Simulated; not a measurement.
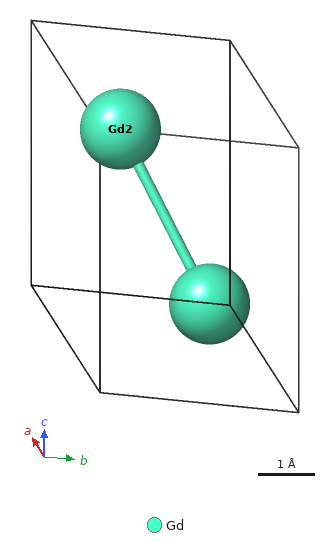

*The structure as given in the input (ball-and-stick view of the cell of the calculation, seen at an oblique angle; atoms are numbered from 1 in the order of the input). An atom can appear more than once, as a periodic image.*

Near neighbours in the periodic cell (some may lie outside the picture): Gd has 12 Gd at 3.57 to 3.64 Å.

Geometry relaxation of Gd (part 1 of 2)

- system: Gd (P6₃/mmc, 2 atoms in the cell)
- method: DFT PBE, scalar-relativistic, plane waves, PAW, spin-polarised

The structure derives from an entry of the Crystallography Open Database. Figures and captions count atoms from 1; the log counts them from 0 in places.

Log:
```
Gd: projections on atomic orbitals take those of the free atom [Kr 4d10] 4f7 5s2 5p6 5d1 6s2, of charge +0.00 (hamiltonian.pseudopotentials.projection_atoms); the dataset's partial waves leave at most 2.5e-4 of an orbital's norm unspanned inside its sphere
Engine: dft, aarch64-unknown-linux-gnu
Pseudopotentials: kind: paw
Pseudopotential: Gd, paw, valence charge 18, recommended cutoff 420 eV (normal), Gd.paw
Functional definition: PBE
  parameter kappa = 0.804
  parameter beta = 0.06672455060314922
  exchange = pbe_x(kappa = kappa, mu = beta*pi^2/3)
  correlation = pbe_c(beta = beta)
Crystal: 2 atoms, lattice volume = 66.207 Å³
Basis set: ecut = 420 eV, 1291 PW (Γ), exchange–correlation on 50×50×80 points (8 copies of the dense FFT grid, shifted against one another)
Bands: 30, of which v1, the nominal top of the filled ones, is band 18 counted from 1 (17 counted from 0)
Symmetry: 24 space group operations
Space group: P63/mmc (ITA 194), of the structure as read, at distance tolerance 4.0e-5 Å
Magnetic group: BNS 194.263 (UNI 1493), of the structure as read, at distance tolerance 4.0e-5 Å
k-points: 120 of 1568
Non-local potential: Gd, projectors of the file, l = 0: 3, l = 1: 2, l = 2: 2, l = 3: 3
PAW form: soft (Blöchl's): semilocal exchange-correlation on the pseudo side does not see the compensation charge
PAW one-centre angular grid: Gd, 590 points (default); XC on 64 Gauss nodes
Initial density: superposition of atomic densities (chi_scale 0.1, normalization cell)
Starting moments: Σ|m| = 14 μB on 2 of 2 sites
Initial wavefunctions: pseudopotential atomic-orbital guess
Functional: x = pbe(κ = 0.804, μ = 0.2195149727645171), c = pbe(β = 0.06672455060314922)
iter 1 solved again at ethr=1.09e-3 eV; its pass at ethr=3.10e-3 eV (dr2=3.92e-1 eV) is discarded
SCF iter   1: F=—  HF=-18663.925256 eV  |F-HF|=—  |Δ(HF+E_count)|=         —  Δρ=2.91e-2 (↑8.26e-3 ↓2.91e-2)  dr2=3.90e-1  dr2_m=1.91e-1  M=14.340 μB ∫|m|=14.340 μB  β_m=0.30  ethr=1.09e-3  ⟨swp⟩=1.0  Hψ=33679  notcnv=0
Mixer restart at iter 1: flushing history
preconditioner: auto → Kerker (q_TF=auto, 2.465 Å⁻¹)  [metal: Δε(μ)=0.002 eV  Ē_g=11.060 eV  σ=0.050 eV  W_gap=0.02  n_scr=22 (ndim 8)  ℏωp=25.8 eV  f_vac=0.000  D(μ)=8.77/eV (n_scr^D=134)]
spin=Collinear: Kerker preconditioning applied to the charge; magnetization (m = ρ↑ − ρ↓) channel mixes plain (no charge-response kernel on spin).
SCF iter   2: F=—  HF=-18664.059550 eV  |F-HF|=—  |Δ(HF+E_count)|=   1.34e-1  Δρ=2.46e-2 (↑7.51e-3 ↓2.46e-2)  dr2=2.84e-1  dr2_m=1.40e-1  M=14.446 μB ∫|m|=14.446 μB  β_m=0.38  ethr=1.08e-3  ⟨swp⟩=1.8  Hψ=9519  notcnv=0
SCF iter   3: F=—  HF=-18664.333053 eV  |F-HF|=—  |Δ(HF+E_count)|=   2.74e-1  Δρ=1.22e-2 (↑3.48e-3 ↓1.22e-2)  dr2=9.95e-2  dr2_m=2.85e-2  M=14.881 μB ∫|m|=14.881 μB  β_m=0.54  ethr=7.90e-4  ⟨swp⟩=3.2  Hψ=17116  notcnv=0  defer=45
SCF iter   4: F=—  HF=-18664.425953 eV  |F-HF|=—  |Δ(HF+E_count)|=   9.29e-2  Δρ=3.27e-3 (↑1.84e-3 ↓3.27e-3)  dr2=5.42e-3  dr2_m=2.29e-3  M=15.216 μB ∫|m|=15.216 μB  β_m=0.77  ethr=2.76e-4  ⟨swp⟩=3.1  Hψ=17973  notcnv=0  defer=61
SCF iter   5: F=—  HF=-18664.437718 eV  |F-HF|=—  |Δ(HF+E_count)|=   1.18e-2  Δρ=1.11e-3 (↑7.68e-4 ↓1.11e-3)  dr2=1.06e-3  dr2_m=3.85e-4  M=15.308 μB ∫|m|=15.308 μB  β_m=0.89  ethr=1.51e-5  ⟨swp⟩=2.4  Hψ=15302  notcnv=0  defer=83
SCF iter   6: F=—  HF=-18664.439513 eV  |F-HF|=—  |Δ(HF+E_count)|=   1.80e-3  Δρ=2.72e-4 (↑2.26e-4 ↓2.72e-4)  dr2=4.32e-5  dr2_m=3.04e-5  M=15.356 μB ∫|m|=15.356 μB  β_m=0.94  ethr=2.94e-6  ⟨swp⟩=2.1  Hψ=13525  notcnv=0  defer=83
SCF iter   7: F=—  HF=-18664.439728 eV  |F-HF|=—  |Δ(HF+E_count)|=   2.15e-4  Δρ=1.14e-4 (↑6.05e-5 ↓1.14e-4)  dr2=1.51e-5  dr2_m=3.17e-6  M=15.373 μB ∫|m|=15.373 μB  β_m=0.97  ethr=1.20e-7  ⟨swp⟩=2.4  Hψ=11750  notcnv=0  defer=83
SCF iter   8: F=—  HF=-18664.439750 eV  |F-HF|=—  |Δ(HF+E_count)|=   2.22e-5  Δρ=5.62e-5 (↑2.22e-5 ↓5.62e-5)  dr2=3.17e-6  dr2_m=7.48e-7  M=15.375 μB ∫|m|=15.375 μB  β_m=0.99  ethr=4.20e-8  ⟨swp⟩=2.4  Hψ=11590  notcnv=0  defer=83
SCF iter   9: F=—  HF=-18664.439756 eV  |F-HF|=—  |Δ(HF+E_count)|=   5.48e-6  Δρ=1.70e-5 (↑1.02e-5 ↓1.70e-5)  dr2=3.68e-7  dr2_m=3.59e-8  M=15.379 μB ∫|m|=15.379 μB  β_m=0.99  ethr=8.80e-9  ⟨swp⟩=2.5  Hψ=11696  notcnv=0  defer=83
SCF iter  10: F=—  HF=-18664.439756 eV  |F-HF|=—  |Δ(HF+E_count)|=   2.95e-7  Δρ=5.32e-6 (↑1.97e-6 ↓5.32e-6)  dr2=2.16e-8  dr2_m=5.00e-9  M=15.378 μB ∫|m|=15.378 μB  β_m=0.98  ethr=1.02e-9  ⟨swp⟩=2.0  Hψ=11538  notcnv=0  defer=83
iter 11 did not close the SCF: its close was put off until two iterations running show no level that it waits for move by more than its bar (scf_convergence_deferred on its scf_iter line)
SCF iter  11: F=-18664.439756 eV  HF=-18664.439756 eV  |F-HF|=5.08e-9  |Δ(HF+E_count)|=   2.79e-8  Δρ=3.29e-6 (↑5.92e-7 ↓3.29e-6)  dr2=6.66e-9  dr2_m=1.67e-9  M=15.378 μB ∫|m|=15.378 μB  β_m=0.99  ethr=6.01e-11  ⟨swp⟩=4.4  Hψ=27234  notcnv=0
iter 12 did not close the SCF: its close was put off until two iterations running show no level that it waits for move by more than its bar (scf_convergence_deferred on its scf_iter line)
SCF iter  12: F=-18664.439756 eV  HF=-18664.439756 eV  |F-HF|=7.28e-11  |Δ(HF+E_count)|=  7.06e-10  Δρ=3.79e-7 (↑1.40e-7 ↓3.79e-7)  dr2=1.26e-10  dr2_m=2.07e-11  M=15.378 μB ∫|m|=15.378 μB  β_m=1.00  ethr=1.85e-11  ⟨swp⟩=1.5  Hψ=19016  notcnv=0
SCF iter  13: F=-18664.439756 eV  HF=-18664.439756 eV  |F-HF|=2.18e-11  |Δ(HF+E_count)|=  1.02e-10  Δρ=2.24e-7 (↑4.92e-8 ↓2.24e-7)  dr2=2.59e-11  dr2_m=8.79e-12  M=15.378 μB ∫|m|=15.378 μB  ethr=1.00e-12  ⟨swp⟩=1.1  Hψ=18422  notcnv=0
the search or the solves at the SCF's close seem to have found levels that the self-consistency loop had missed (the run counts 1). By its estimate they hold under 1e-12 electrons; where the run keeps them, the occupations were computed again with them
SCF 1 converged in 13 iterations: F = -18664.439756 eV  dr2 = 2.59e-11
  greatest PAW one-centre occupation: 0.999 electrons in one spin orbital (limit 2), on the Gd atom at site 1 (counted from 0), in its partial waves of l = 0
relax step   1: F+E_penalty+E_count = -18664.43975593 eV  Δ(F+E_penalty+E_count) = +0.000e0 eV  max|allowed force component| = 3.701e-17 eV/Å  Δτ_max = 0.0000 Å  P = +0.503 GPa  Ω = 66.207 Å³  (13 SCF iters, dr2 threshold 1.00e-7 eV, accepted)
Crystal: 2 atoms, lattice volume = 67.061 Å³
Basis set: ecut = 420 eV, 1315 PW (Γ), exchange–correlation on 50×50×80 points (8 copies of the dense FFT grid, shifted against one another)
Initial density: handed on by an earlier stage of this run
Starting moments: Σ|m| = 14 μB on 2 of 2 sites; this step starts from the density that it was given
Initial wavefunctions: those handed on with the density
iter 1 solved again at ethr=2.38e-6 eV; its pass at ethr=3.10e-3 eV (dr2=8.58e-4 eV) is discarded
SCF iter   1: F=—  HF=-18664.439755 eV  |F-HF|=—  |Δ(HF+E_count)|=         —  Δρ=3.07e-3 (↑1.94e-3 ↓3.07e-3)  dr2=8.63e-4  dr2_m=3.83e-3  M=15.368 μB ∫|m|=15.368 μB  β_m=0.65  ethr=2.38e-6  ⟨swp⟩=2.1  Hψ=41515  notcnv=0
preconditioner: auto → Kerker (q_TF=auto, 2.460 Å⁻¹)  [metal: Δε(μ)=0.003 eV  Ē_g=11.481 eV  σ=0.050 eV  W_gap=0.03  n_scr=22 (ndim 8)  ℏωp=25.7 eV  f_vac=0.000  D(μ)=3.28/eV (n_scr^D=34)]
spin=Collinear: Kerker preconditioning applied to the charge; magnetization (m = ρ↑ − ρ↓) channel mixes plain (no charge-response kernel on spin).
SCF iter   2: F=—  HF=-18664.441045 eV  |F-HF|=—  |Δ(HF+E_count)|=   1.29e-3  Δρ=1.10e-3 (↑1.10e-3 ↓1.08e-3)  dr2=9.85e-6  dr2_m=7.28e-4  M=15.374 μB ∫|m|=15.374 μB  β_m=0.63  ethr=2.38e-6  ⟨swp⟩=2.3  Hψ=12925  notcnv=0
SCF iter   3: F=—  HF=-18664.441281 eV  |F-HF|=—  |Δ(HF+E_count)|=   2.36e-4  Δρ=4.72e-4 (↑1.56e-4 ↓4.72e-4)  dr2=1.09e-4  dr2_m=5.17e-5  M=15.376 μB ∫|m|=15.376 μB  β_m=0.58  ethr=2.74e-8  ⟨swp⟩=3.2  Hψ=16216  notcnv=0
SCF iter   4: F=—  HF=-18664.441263 eV  |F-HF|=—  |Δ(HF+E_count)|=   1.81e-5  Δρ=5.72e-5 (↑5.72e-5 ↓4.40e-5)  dr2=2.58e-6  dr2_m=9.40e-7  M=15.379 μB ∫|m|=15.379 μB  β_m=0.79  ethr=2.74e-8  ⟨swp⟩=2.9  Hψ=13913  notcnv=0
SCF iter   5: F=—  HF=-18664.441268 eV  |F-HF|=—  |Δ(HF+E_count)|=   4.65e-6  Δρ=2.34e-5 (↑1.61e-5 ↓2.34e-5)  dr2=3.59e-7  dr2_m=1.25e-7  M=15.381 μB ∫|m|=15.381 μB  β_m=0.89  ethr=7.16e-9  ⟨swp⟩=2.0  Hψ=11516  notcnv=0
SCF iter   6: F=—  HF=-18664.441269 eV  |F-HF|=—  |Δ(HF+E_count)|=   1.31e-6  Δρ=8.50e-6 (↑3.75e-6 ↓8.50e-6)  dr2=5.11e-8  dr2_m=1.88e-8  M=15.382 μB ∫|m|=15.382 μB  β_m=0.95  ethr=9.98e-10  ⟨swp⟩=2.1  Hψ=11587  notcnv=0
SCF iter   7: F=-18664.441269 eV  HF=-18664.441269 eV  |F-HF|=1.64e-8  |Δ(HF+E_count)|=   1.37e-7  Δρ=6.61e-6 (↑2.06e-6 ↓6.61e-6)  dr2=3.24e-8  dr2_m=8.61e-9  M=15.383 μB ∫|m|=15.383 μB  ethr=1.42e-10  ⟨swp⟩=3.1  Hψ=26651  notcnv=0
SCF 2 converged in 7 iterations: F = -18664.441269 eV  dr2 = 3.24e-8
relax step   2: F+E_penalty+E_count = -18664.44126906 eV  Δ(F+E_penalty+E_count) = -1.513e-3 eV  max|allowed force component| = 1.503e-17 eV/Å  Δτ_max = 0.0000 Å  P = +0.041 GPa  Ω = 67.061 Å³  energy of the carried Pulay correction = -1.769e-4 eV  (7 SCF iters, dr2 threshold 2.00e-7 eV, accepted)
Crystal: 2 atoms, lattice volume = 67.142 Å³
iter 1 solved again at ethr=3.30e-8 eV; its pass at ethr=3.10e-3 eV (dr2=1.19e-5 eV) is discarded
SCF iter   1: F=—  HF=-18664.441254 eV  |F-HF|=—  |Δ(HF+E_count)|=         —  Δρ=3.53e-4 (↑2.45e-4 ↓3.53e-4)  dr2=8.25e-6  dr2_m=5.45e-5  M=15.382 μB ∫|m|=15.382 μB  β_m=0.65  ethr=3.30e-8  ⟨swp⟩=3.3  Hψ=41454  notcnv=0
preconditioner: auto → Kerker (q_TF=auto, 2.459 Å⁻¹)  [metal: Δε(μ)=0.012 eV  Ē_g=11.483 eV  σ=0.050 eV  W_gap=0.13  n_scr=22 (ndim 8)  ℏωp=25.6 eV  f_vac=0.000  D(μ)=3.29/eV (n_scr^D=34)]
spin=Collinear: Kerker preconditioning applied to the charge; magnetization (m = ρ↑ − ρ↓) channel mixes plain (no charge-response kernel on spin).
SCF iter   2: F=—  HF=-18664.441274 eV  |F-HF|=—  |Δ(HF+E_count)|=   2.01e-5  Δρ=1.31e-4 (↑1.24e-4 ↓1.31e-4)  dr2=2.46e-7  dr2_m=9.94e-6  M=15.382 μB ∫|m|=15.382 μB  β_m=0.65  ethr=2.29e-8  ⟨swp⟩=2.0  Hψ=11491  notcnv=0
SCF iter   3: F=—  HF=-18664.441279 eV  |F-HF|=—  |Δ(HF+E_count)|=   4.51e-6  Δρ=3.63e-5 (↑1.74e-5 ↓3.63e-5)  dr2=1.09e-6  dr2_m=2.47e-7  M=15.383 μB ∫|m|=15.383 μB  β_m=0.57  ethr=6.83e-10  ⟨swp⟩=3.2  Hψ=14221  notcnv=0
SCF iter   4: F=—  HF=-18664.441278 eV  |F-HF|=—  |Δ(HF+E_count)|=   5.51e-7  Δρ=6.50e-6 (↑6.20e-6 ↓6.50e-6)  dr2=3.83e-8  dr2_m=1.58e-8  M=15.383 μB ∫|m|=15.383 μB  β_m=0.78  ethr=6.83e-10  ⟨swp⟩=2.1  Hψ=11751  notcnv=0
SCF iter   5: F=—  HF=-18664.441278 eV  |F-HF|=—  |Δ(HF+E_count)|=   1.03e-7  Δρ=3.74e-6 (↑1.79e-6 ↓3.74e-6)  dr2=8.94e-9  dr2_m=3.23e-9  M=15.383 μB ∫|m|=15.383 μB  β_m=0.89  ethr=1.06e-10  ⟨swp⟩=2.0  Hψ=11537  notcnv=0
SCF iter   6: F=-18664.441279 eV  HF=-18664.441279 eV  |F-HF|=2.07e-9  |Δ(HF+E_count)|=   3.03e-8  Δρ=2.19e-6 (↑5.92e-7 ↓2.19e-6)  dr2=3.53e-9  dr2_m=9.57e-10  M=15.384 μB ∫|m|=15.384 μB  ethr=2.48e-11  ⟨swp⟩=3.1  Hψ=26849  notcnv=0
SCF 3 converged in 6 iterations: F = -18664.441279 eV  dr2 = 3.53e-9
relax step   3: F+E_penalty+E_count = -18664.44127850 eV  Δ(F+E_penalty+E_count) = -9.442e-6 eV  max|allowed force component| = 5.782e-18 eV/Å  Δτ_max = 0.0000 Å  P = -0.000 GPa  Ω = 67.142 Å³  energy of the carried Pulay correction = -1.933e-4 eV  (6 SCF iters, dr2 threshold 2.30e-8 eV, accepted)
Initial wavefunctions: pseudopotential atomic-orbital guess (no wavefunctions were taken with the density)
iter 1 solved again at ethr=3.21e-8 eV; its pass at ethr=3.10e-3 eV (dr2=1.16e-5 eV) is discarded
SCF iter   1: F=—  HF=-18664.441486 eV  |F-HF|=—  |Δ(HF+E_count)|=         —  Δρ=1.56e-5 (↑5.42e-6 ↓1.56e-5)  dr2=1.20e-8  dr2_m=6.46e-8  M=15.384 μB ∫|m|=15.384 μB  β_m=0.65  ethr=3.21e-8  ⟨swp⟩=4.0  Hψ=49566  notcnv=0
preconditioner: auto → Kerker (q_TF=auto, 2.459 Å⁻¹)  [metal: Δε(μ)=0.012 eV  Ē_g=11.483 eV  σ=0.050 eV  W_gap=0.14  n_scr=22 (ndim 8)  ℏωp=25.6 eV  f_vac=0.000  D(μ)=3.29/eV (n_scr^D=34)]
spin=Collinear: Kerker preconditioning applied to the charge; magnetization (m = ρ↑ − ρ↓) channel mixes plain (no charge-response kernel on spin).
SCF iter   2: F=—  HF=-18664.441486 eV  |F-HF|=—  |Δ(HF+E_count)|=   3.75e-7  Δρ=6.49e-6 (↑2.63e-6 ↓6.49e-6)  dr2=8.50e-9  dr2_m=1.01e-8  M=15.384 μB ∫|m|=15.384 μB  β_m=0.62  ethr=3.34e-11  ⟨swp⟩=3.1  Hψ=13853  notcnv=0
SCF iter   3: F=—  HF=-18664.441486 eV  |F-HF|=—  |Δ(HF+E_count)|=   1.99e-8  Δρ=1.47e-6 (↑7.28e-7 ↓1.47e-6)  dr2=3.93e-10  dr2_m=5.74e-10  M=15.384 μB ∫|m|=15.384 μB  β_m=0.55  ethr=2.36e-11  ⟨swp⟩=2.0  Hψ=11549  notcnv=0
SCF iter   4: F=—  HF=-18664.441486 eV  |F-HF|=—  |Δ(HF+E_count)|=  1.46e-10  Δρ=4.95e-7 (↑2.33e-7 ↓4.95e-7)  dr2=2.66e-10  dr2_m=5.71e-11  M=15.384 μB ∫|m|=15.384 μB  β_m=0.78  ethr=1.09e-12  ⟨swp⟩=2.0  Hψ=11561  notcnv=0
SCF iter   5: F=—  HF=-18664.441486 eV  |F-HF|=—  |Δ(HF+E_count)|=  2.00e-10  Δρ=1.37e-7 (↑4.54e-8 ↓1.37e-7)  dr2=2.03e-11  dr2_m=3.20e-12  M=15.384 μB ∫|m|=15.384 μB  β_m=0.89  ethr=1.00e-12  ⟨swp⟩=2.0  Hψ=11533  notcnv=0
SCF iter   6: F=—  HF=-18664.441486 eV  |F-HF|=—  |Δ(HF+E_count)|=  2.55e-11  Δρ=7.43e-8 (↑1.88e-8 ↓7.43e-8)  dr2=6.77e-12  dr2_m=9.65e-13  M=15.384 μB ∫|m|=15.384 μB  β_m=0.94  ethr=1.00e-12  ⟨swp⟩=1.0  Hψ=7201  notcnv=0
SCF iter   7: F=-18664.441486 eV  HF=-18664.441486 eV  |F-HF|=0.00e0  |Δ(HF+E_count)|=  7.28e-12  Δρ=2.39e-8 (↑1.04e-8 ↓2.39e-8)  dr2=6.30e-13  dr2_m=7.18e-14  M=15.384 μB ∫|m|=15.384 μB  ethr=1.00e-12  ⟨swp⟩=4.7  Hψ=29994  notcnv=0
SCF 4 converged in 7 iterations: F = -18664.441486 eV  dr2 = 6.30e-13
relax step   4: F+E_penalty+E_count = -18664.44148621 eV  Δ(F+E_penalty+E_count) = -2.077e-4 eV  max|allowed force component| = 5.782e-18 eV/Å  Δτ_max = 0.0000 Å  P = +0.003 GPa  Ω = 67.142 Å³  stress off target by 1.17e-2 GPa  SCF on the basis re-selected at this cell (its energy is not comparable with the rows above)  (7 SCF iters)
```

Timing: the PBE cell relaxation behind this (2 atoms in its input) needed 55 s on 2 threads of Arm Neoverse V2, with a peak memory of 0.61 GiB. The command was `dft run input.yaml --threads 2 --pin off --max-ram 5120MiB --backend cpu --events-out ev --progress --plain --runs-dir out`. The host was shared, and the program was a development build.
